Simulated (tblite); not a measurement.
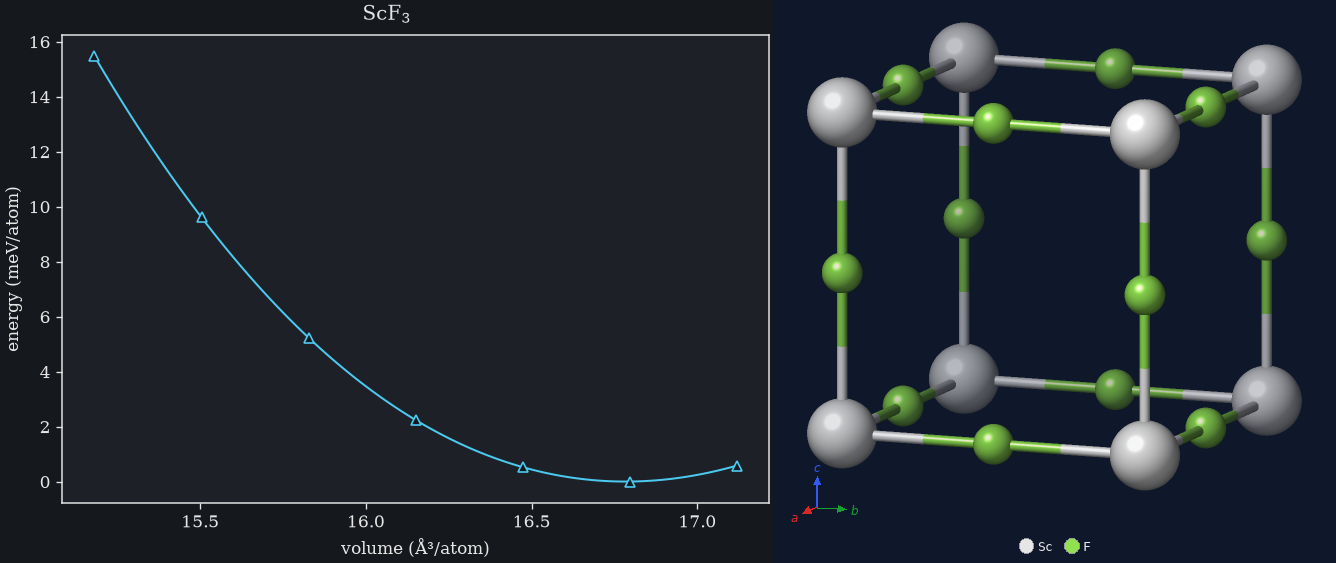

The picture above shows the energy against volume for ScF₃, space group Pm-3m (No. 221). The conventional cell is drawn beside the plot.

Cell as given: a = 4.012 Å, b = 4.012 Å, c = 4.012 Å, α = 90.00°, β = 90.00°, γ = 90.00°; 4 atoms.

Method: tight-binding or semiempirical theory, no spin polarisation; energies at scaled volumes of the given cell, shape and fractions fixed, counted from the fit's minimum, third-order Birch-Murnaghan fit (tblite 0.8.0). Level: GFN1-xTB.

k mesh 1×1×1; occupations Fermi–Dirac; smearing width 0.05 eV; potentials the method's own minimal valence basis; program settings supercell 3,3,3.

Question: How stiff is the solid, and where is its volume at rest?

Answer: A third-order Birch–Murnaghan fit gives V0 = 16.78 Å³/atom, B0 = 28.5 GPa.

Keep in mind: gamma point supercell.

The computed values:

```
volume (Å³/atom)  energy (meV/atom)
           15.18              15.48
           15.50               9.62
           15.83               5.24
           16.15               2.24
           16.47               0.53
           16.80               0.00
           17.12               0.58
```

Run times: 8 timed runs behind this took 6.2 to 45 s of wall time each (median 6.3 s), on one thread of Arm Neoverse V1. The hosts were shared with other jobs, which can slow a run.
